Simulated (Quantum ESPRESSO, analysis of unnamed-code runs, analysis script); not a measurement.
## V_O in Li2O (Fm-3m): levels and formation energies (Quantum ESPRESSO)

Aim: transition levels and formation energies of V_O in Li2O (Fm-3m), from a cell of 81 host atoms with 1 O taken out.

Calculated with Quantum ESPRESSO 7.5; Quantum ESPRESSO plane-wave DFT, PBEsol, GBRV 1.5 PBEsol potentials.

## (1) Starting point

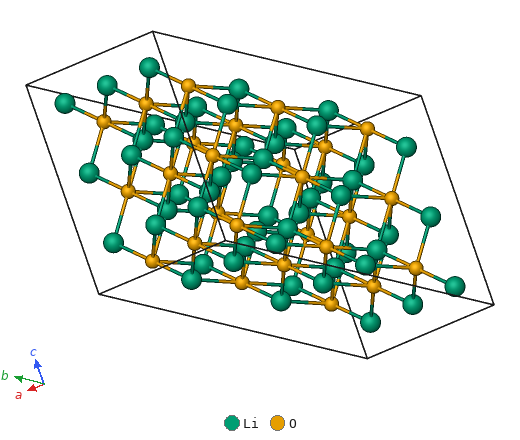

The cell as given, from a free direction (lithium teal, oxygen orange).

The cell holds 80 atoms: 54 Li and 26 O. Cell: a = 9.719 Å, b = 9.719 Å, c = 9.719 Å, α = 60.0°, β = 60.0°, γ = 60.0°. It derives from Li2O (space group Fm-3m). Nearest the centre at fractional (0.667, 0.333, 0.667): Li31 at 1.98 Å, Li44 at 1.98 Å, Li68 at 1.98 Å, Li34 at 1.98 Å, Li62 at 1.98 Å, Li58 at 1.98 Å, Li40 at 1.98 Å, Li71 at 1.98 Å.

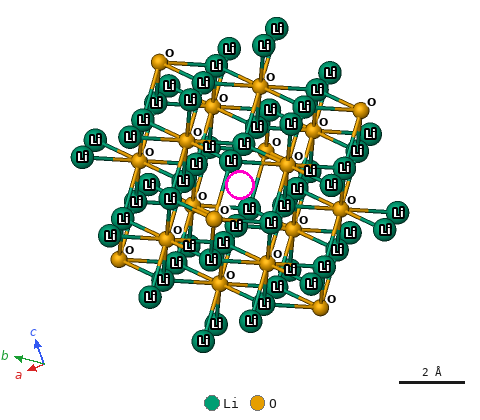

The atoms within 5 Å of the centre. A ring marks the centre wherever it is empty.

Structure file:

```
CELL_PARAMETERS angstrom
0.00000 6.87259 6.87259
6.87259 0.00000 6.87259
6.87259 6.87259 0.00000
ATOMIC_POSITIONS crystal
Li 0.25000 0.25000 0.25000
Li 0.08333 0.08333 0.08333
O 0.00000 0.00000 0.00000
Li 0.25000 0.25000 0.58333
Li 0.08333 0.08333 0.41667
O 0.00000 0.00000 0.33333
Li 0.25000 0.25000 0.91667
Li 0.08333 0.08333 0.75000
O 0.00000 0.00000 0.66667
Li 0.25000 0.58333 0.25000
Li 0.08333 0.41667 0.08333
O 0.00000 0.33333 0.00000
Li 0.25000 0.58333 0.58333
Li 0.08333 0.41667 0.41667
O 0.00000 0.33333 0.33333
Li 0.25000 0.58333 0.91667
Li 0.08333 0.41667 0.75000
O 0.00000 0.33333 0.66667
Li 0.25000 0.91667 0.25000
Li 0.08333 0.75000 0.08333
O 0.00000 0.66667 0.00000
Li 0.25000 0.91667 0.58333
Li 0.08333 0.75000 0.41667
O 0.00000 0.66667 0.33333
Li 0.25000 0.91667 0.91667
Li 0.08333 0.75000 0.75000
O 0.00000 0.66667 0.66667
Li 0.58333 0.25000 0.25000
Li 0.41667 0.08333 0.08333
O 0.33333 0.00000 0.00000
Li 0.58333 0.25000 0.58333
Li 0.41667 0.08333 0.41667
O 0.33333 0.00000 0.33333
Li 0.58333 0.25000 0.91667
Li 0.41667 0.08333 0.75000
O 0.33333 0.00000 0.66667
Li 0.58333 0.58333 0.25000
Li 0.41667 0.41667 0.08333
O 0.33333 0.33333 0.00000
Li 0.58333 0.58333 0.58333
Li 0.41667 0.41667 0.41667
O 0.33333 0.33333 0.33333
Li 0.58333 0.58333 0.91667
Li 0.41667 0.41667 0.75000
O 0.33333 0.33333 0.66667
Li 0.58333 0.91667 0.25000
Li 0.41667 0.75000 0.08333
O 0.33333 0.66667 0.00000
Li 0.58333 0.91667 0.58333
Li 0.41667 0.75000 0.41667
O 0.33333 0.66667 0.33333
Li 0.58333 0.91667 0.91667
Li 0.41667 0.75000 0.75000
O 0.33333 0.66667 0.66667
Li 0.91667 0.25000 0.25000
Li 0.75000 0.08333 0.08333
O 0.66667 0.00000 0.00000
Li 0.91667 0.25000 0.58333
Li 0.75000 0.08333 0.41667
O 0.66667 0.00000 0.33333
Li 0.91667 0.25000 0.91667
Li 0.75000 0.08333 0.75000
O 0.66667 0.00000 0.66667
Li 0.91667 0.58333 0.25000
Li 0.75000 0.41667 0.08333
O 0.66667 0.33333 0.00000
Li 0.91667 0.58333 0.58333
Li 0.75000 0.41667 0.41667
O 0.66667 0.33333 0.33333
Li 0.91667 0.58333 0.91667
Li 0.75000 0.41667 0.75000
Li 0.91667 0.91667 0.25000
Li 0.75000 0.75000 0.08333
O 0.66667 0.66667 0.00000
Li 0.91667 0.91667 0.58333
Li 0.75000 0.75000 0.41667
O 0.66667 0.66667 0.33333
Li 0.91667 0.91667 0.91667
Li 0.75000 0.75000 0.75000
O 0.66667 0.66667 0.66667
```

Screening for the image-charge correction: ε∞ = 2.94, ε0 = 7.43, from a response run on this crystal (DFPT, PBEsol, ph.x of Quantum ESPRESSO) at that run's own cell.

The cell's shortest repeat is 9.7 Å.

## (2) Quantum ESPRESSO: the charge states

Each charge needs its own total energy at its own relaxed structure. These runs start from structures relaxed at a lower cutoff in the same cell. A uniform background keeps charged cells neutral.

Method: Quantum ESPRESSO plane-wave DFT, PBEsol, GBRV 1.5 PBEsol potentials. One state in full; the table below says how the others differ.

Input file pw.in:

```
&CONTROL
  calculation = 'relax'
  prefix = 'pwscf'
  outdir = './tmp'
  pseudo_dir = './pseudo'
  tprnfor = .true.
  disk_io = 'low'
  nstep = 70
  forc_conv_thr = 0.00097
  etot_conv_thr = 0.0001
/
&SYSTEM
  ibrav = 0
  nat = 80
  ntyp = 2
  ecutwfc = 40
  ecutrho = 324
  nbnd = 162
  occupations = 'fixed'
  tot_charge = 2
  nosym = .true.
/
&ELECTRONS
  conv_thr = 8d-08
  electron_maxstep = 100
  mixing_beta = 0.5
/
&IONS
  ion_dynamics = 'bfgs'
/
ATOMIC_SPECIES
Li     6.9400 li_pbesol_v1.4.uspp.F.UPF
O     15.9990 o_pbesol_v1.2.uspp.F.UPF
CELL_PARAMETERS angstrom
   0.0000000000    6.8725859232    6.8725859232
   6.8725859232    0.0000000000    6.8725859232
   6.8725859232    6.8725859232    0.0000000000
ATOMIC_POSITIONS crystal
Li     0.2510659128    0.2487971244    0.2507956113
Li     0.0847445358    0.0797395217    0.0847375440
[... 28 atom lines left out ...]
Li     0.5702880982    0.2363469923    0.5697993683
[... 2 atom lines left out ...]
Li     0.5700134387    0.2374167674    0.9563122822
[... 5 atom lines left out ...]
Li     0.5704808133    0.6226766628    0.5700029375
[... 3 atom lines left out ...]
Li     0.3767241539    0.4297098066    0.7638629152
O      0.3357184462    0.3330503604    0.6667437848
[... 8 atom lines left out ...]
O      0.3356330772    0.6644039449    0.6667858906
[... 2 atom lines left out ...]
O      0.6670572675    0.0024501513   -0.0023616445
Li     0.9580326052    0.2362552810    0.5699208495
[... 3 atom lines left out ...]
Li     0.7640244662    0.0439407085    0.7627367170
[... 5 atom lines left out ...]
Li     0.7642117080    0.4298727675    0.3769501271
O      0.6670751558    0.3332610080    0.3355288185
[... 1 atom line left out ...]
Li     0.7641745047    0.4306663843    0.7638451546
[... 8 atom lines left out ...]
O      0.6671665551    0.6646503572    0.6668118334
K_POINTS crystal
1
0.25 0.25 0.25 1.0
```

Input file pp_potential.in:

```
&INPUTPP
  prefix = 'pwscf'
  outdir = './tmp'
  filplot = 'potential.dat'
  plot_num = 11
/
&PLOT
  nfile = 1
  filepp(1) = 'potential.dat'
  iflag = 3
  output_format = 6
  fileout = 'potential.cube'
/
```

Run with:

```
OMP_NUM_THREADS=1 mpirun -n 4 pw.x -in pw.in > pw.out
OMP_NUM_THREADS=1 mpirun -n 4 pp.x -in pp_potential.in > pp_potential.out
```

What it wrote:

```text
[shortened: banners, details of potentials and solvers, and blank lines are left out]
     one sub-group per band group will be used
     scalapack distributed-memory algorithm (size of sub-group:  2*  2 procs)
     bravais-lattice index     =            0
     lattice parameter (alat)  =      18.3668  a.u.
     unit-cell volume          =    4381.1400 (a.u.)^3
     number of atoms/cell      =           80
     number of atomic types    =            2
     number of electrons       =       316.00
     number of Kohn-Sham states=          162
     kinetic-energy cutoff     =      40.0000  Ry
     charge density cutoff     =     324.0000  Ry
     scf convergence threshold =      8.0E-08
     mixing beta               =       0.5000
     number of iterations used =            8  plain     mixing
     energy convergence thresh.=      1.0E-04
     force convergence thresh. =      9.7E-04
     Exchange-correlation= SLA  PW   PSX  PSC
                           (   1   4  10   8   0   0   0)
     nstep                     =           70
     crystal axes: (cart. coord. in units of alat)
               a(1) = (   0.000000   0.707107   0.707107 )
               a(2) = (   0.707107   0.000000   0.707107 )
               a(3) = (   0.707107   0.707107   0.000000 )
     PseudoPot. # 1 for Li read from file:
     li_pbesol_v1.4.uspp.F.UPF
     Pseudo is Ultrasoft, Zval =  3.0
     PseudoPot. # 2 for O  read from file:
     o_pbesol_v1.2.uspp.F.UPF
     Pseudo is Ultrasoft + core correction, Zval =  6.0
[...]
atomic species   valence    mass     pseudopotential
     Li                3.00     6.94000     Li( 1.00)
     O                 6.00    15.99900     O ( 1.00)
     No symmetry found
     site n.     atom                  positions (alat units)
         1        Li     tau(   1) = (   0.3532654   0.3548697   0.3534565  )
[...]
number of k points=     1
                       cart. coord. in units 2pi/alat
        k(    1) = (   0.1767767   0.1767767   0.1767767), wk =   2.0000000
     Dense  grid:   431263 G-vectors     FFT dimensions: ( 108, 108, 108)
     Smooth grid:   149509 G-vectors     FFT dimensions: (  75,  75,  75)
     starting charge     293.6563, renormalised to     316.0000
     Self-consistent Calculation
     iteration #  1     ecut=    40.00 Ry     beta= 0.50
     total energy              =   -1621.54826104 Ry
     estimated scf accuracy    <       2.49793121 Ry
     iteration #  2     ecut=    40.00 Ry     beta= 0.50
[...]
total energy              =   -1621.47225332 Ry
     estimated scf accuracy    <       0.00000114 Ry
     iteration # 11     ecut=    40.00 Ry     beta= 0.50
[...]
k = 0.1768 0.1768 0.1768 ( 18717 PWs)   bands (ev):
   -39.6474 -39.6300 -39.6245 -39.6198 -39.6093 -39.6035 -39.5997 -39.5847
[...]
highest occupied, lowest unoccupied level (ev):     2.7184    5.3965
!    total energy              =   -1621.47225353 Ry
     estimated scf accuracy    <       0.00000001 Ry
[...]
convergence has been achieved in  11 iterations
     Forces acting on atoms (cartesian axes, Ry/au):
     atom    1 type  1   force =     0.00016871   -0.00046978    0.00007258
[...]
Total force =     0.005190     Total SCF correction =     0.000166
[...]
bfgs converged in   1 scf cycles and   0 bfgs steps
[...]
End of BFGS Geometry Optimization
     Final energy             =   -1621.4722535274 Ry
[...]
ATOMIC_POSITIONS (crystal)
Li               0.2510659128        0.2487971244        0.2507956113
[...]
JOB DONE.
```

Run time: 70 s. Hardware: 4 MPI ranks of Arm Neoverse V2, shared host; peak memory 1.5 GiB.

The runs, on 4 MPI ranks of Arm Neoverse V2, shared host:

| charge | moment held (μB) | k-points | occupations | outcome | force calls | largest force component (eV/Å) | time |
| --- | --- | --- | --- | --- | --- | --- | --- |
| +2 | no spin | one point at (¼, ¼, ¼) | fixed | converged | 1 | 0.024 | 70 s |
| 0 | no spin | one point at (¼, ¼, ¼) | fixed | converged | 2 | 0.022 | 96 s |
| +1 | 1 | one point at (¼, ¼, ¼) | fixed | converged | 1 | 0.022 | 2.7 min |

## (3) Corrections and levels

A charged cell interacts with its periodic copies and the background. The energy of a point charge, screened by the host's static dielectric constant, removes the leading part. The potential at far atoms (Gaussian weight of 0.7 Å), less the host's and less the model's, gives a shift, which enters times the charge.

The host is the defect-free supercell at the same k-points; band edges come from the unit cell, dense mesh. Chemical potentials: Li (bcc) and O (O2 molecule), in the same program.

Quantum ESPRESSO, by state, in eV:

| charge | moment (μB) | energy over the host, electrons at the valence top | point-charge term | shift at far sites | its spread | correction |
| --- | --- | --- | --- | --- | --- | --- |
| +2 | 0 | 438.406 | 1.294 | -0.207 | 0.076 | 0.878 |
| 0 | 0 | 443.056 | 0.000 | -0.142 | 0.024 | 0.000 |
| +1 | 1 | 440.353 | 0.323 | -0.154 | 0.042 | 0.169 |

Potentials at atomic sites for charge +2, some of the atoms:

| atom | distance from the model charge, at the starting site (Å) | potential less the host's (eV) | point-charge model (eV) |
| --- | --- | --- | --- |
| Li40 | 2.296 | -0.418 | -0.462 |
| Li31 | 2.303 | -0.426 | -0.457 |
| O45 | 3.218 | -0.160 | -0.045 |
| O80 | 3.223 | -0.159 | -0.043 |
| Li41 | 3.847 | -0.097 | 0.104 |
| Li35 | 3.849 | -0.096 | 0.105 |
| Li56 | 3.851 | -0.092 | 0.105 |
| Li7 | 3.854 | -0.097 | 0.106 |
| Li75 | 3.856 | -0.099 | 0.106 |
| O30 | 4.598 | -0.154 | 0.219 |
| Li17 | 4.989 | 0.036 | 0.180 |
| Li79 | 4.993 | 0.040 | 0.181 |
| Li1 | 4.994 | 0.044 | 0.180 |
| O36 | 5.609 | 0.007 | 0.218 |
| Li32 | 5.948 | 0.088 | 0.226 |
| Li19 | 5.958 | -0.057 | 0.267 |

Levels between the charges obtained, the lowest state of each, in eV from the valence top:

| level | corrected | uncorrected |
| --- | --- | --- |
| (+2/+1) | 1.238 | 1.947 |
| (+1/0) | 2.533 | 2.702 |

Limit set by the element alone; other compounds of these elements are not counted. Chemical potentials from the elements' reference states: Li 0.00 eV, O -5.64 eV. Formation energy by charge state (Li-rich; gap 4.89 eV):

| charge | at valence top (eV) | at conduction bottom (eV) | correction included (eV) |
| --- | --- | --- | --- |
| +2 | -2.80 | 6.98 | 0.88 |
| +1 | -1.57 | 3.32 | 0.17 |
| 0 | 0.97 | 0.97 | 0.00 |

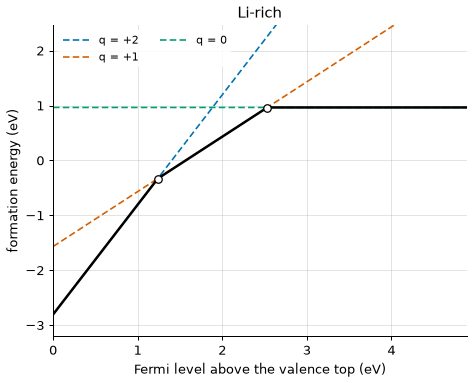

Formation energy against Fermi level; the thick line follows the lowest charge state and circles mark the transition levels.

Limit set by the element alone; other compounds of these elements are not counted. Chemical potentials from the elements' reference states: O 0.00 eV, Li -2.82 eV. Formation energy by charge state (O-rich; gap 4.89 eV):

| charge | at valence top (eV) | at conduction bottom (eV) | correction included (eV) |
| --- | --- | --- | --- |
| +2 | 2.84 | 12.62 | 0.88 |
| +1 | 4.07 | 8.96 | 0.17 |
| 0 | 6.61 | 6.61 | 0.00 |

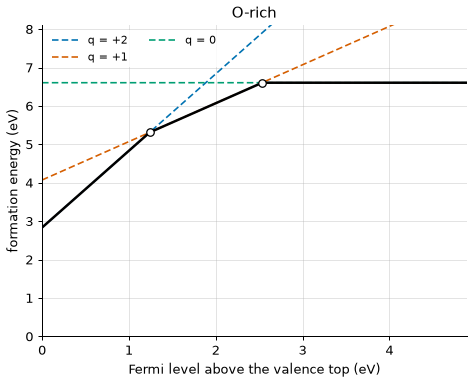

Formation energy against Fermi level; the thick line follows the lowest charge state and circles mark the transition levels.

## (4) Outcome

- gap of the host: 4.89 eV
- level (plus 2/plus 1): 1.24 eV above the valence top
- level (plus 1/0): 2.53 eV above the valence top
- formation energy at charge plus 2, Fermi level at the valence top, the exchanged atoms from their elements: 2.84 eV
- formation energy at charge plus 1, Fermi level at the valence top, the exchanged atoms from their elements: 4.07 eV
- formation energy at charge 0, Fermi level at the valence top, the exchanged atoms from their elements: 6.61 eV

With Quantum ESPRESSO, V_O has (+2/+1) at 1.24 and (+1/0) at 2.53 eV above the valence top, in a gap of 4.89 eV (charges 0 to +2 were run). The largest correction, 0.878 eV at charge +2, is 1.294 eV from the point charge and -0.415 eV from the shift. The potential shift scatters over the far sites; times the charge that is up to 0.15 eV, a measure of how far the corrections hold. Under Li-rich conditions the lowest formation energy of the charges run is negative for Fermi levels from 0.00 to 1.57 eV. The elemental reference is the O2 molecule, taken at 0 K, with no correction of the binding and no zero-point energy. What this leaves open: one k-point off the zone centre stands for the whole zone; PBEsol makes the gap too small and tends to spread out bound carriers.

[Logs are printed without paths, hosts, clocks, repeated set-up lines and the standing remarks that a program may print on its own settings, such as how far it seeks lower states.]

[Hosts, paths, dates, database ids (printed as entryN), source tags and the programs' standing remarks are cut or masked in the printed files.]

[Where a table of states has a column of steps, it counts the stored structures, which are thinned; the runs took as many ionic steps or more.]

[For some hosts the program warned that the k-mesh of the response run may be too coarse for force constants and the static dielectric constant; such warnings are not shown here.]
